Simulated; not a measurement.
# A sum rule for AgI

AgI in the hexagonal space group P6₃mc, a = 4.590 Å and c = 7.520 Å. The response was computed with PBE, from independent transitions between the bands, on a mesh of 9 × 9 × 5 k-points, with Gaussian lines of 0.25 eV full width. The field points along the optic axis.

All transitions between bands add to the electrons' share of the dielectric constant, ε∞, each weighted by the inverse of its energy.

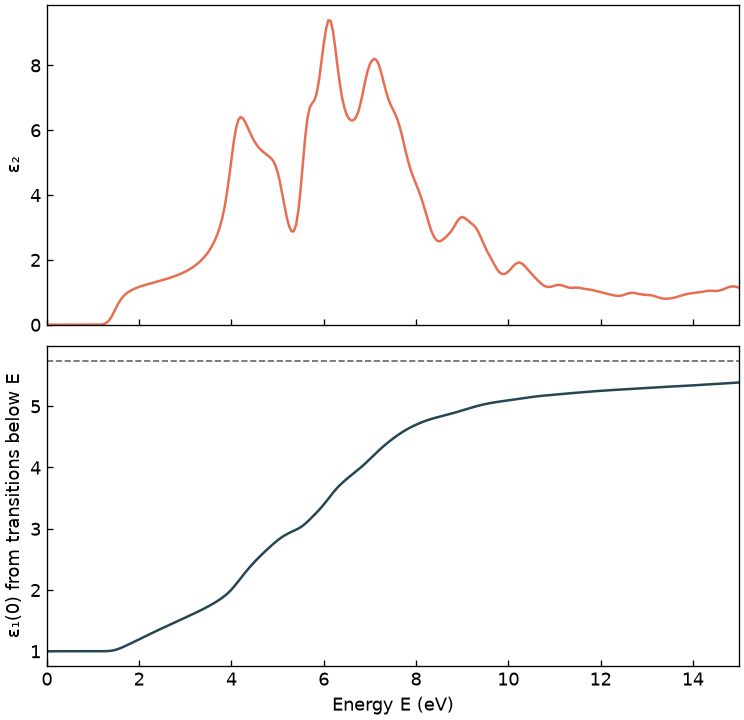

The lower curve adds up the transitions by ε₁(0) = 1 + (2/π) ∫ ε₂(E)/E dE, from zero to the energy on the axis. The dashed line marks where the run's own curve of ε₁ starts, 5.74. Half of what exceeds 1 is reached at 6.0 eV; transitions above 8 eV add 1.05. The integral ends at 5.39, so a small part comes from transitions beyond the plot. Weighted with E instead of 1/E, the same integral counts electrons: up to 15 eV it comes to 8.9 electrons for each AgI.

Without local fields ε∞ as a rule comes out larger than with them. Excitons are missing, so measured absorption is stronger near its onset. Two errors of the gap work against each other: PBE as a rule makes it too small, and leaving out spin–orbit coupling, which is sizeable for I, as a rule makes it too large.

Cost of the run (SCF and optical response, PBE, AgI, 4 atoms, k-mesh 6×6×3, cutoff 420 eV, dense mesh 9×9×5): 66 s of wall time on 4 threads of Arm Neoverse V2, shared host.
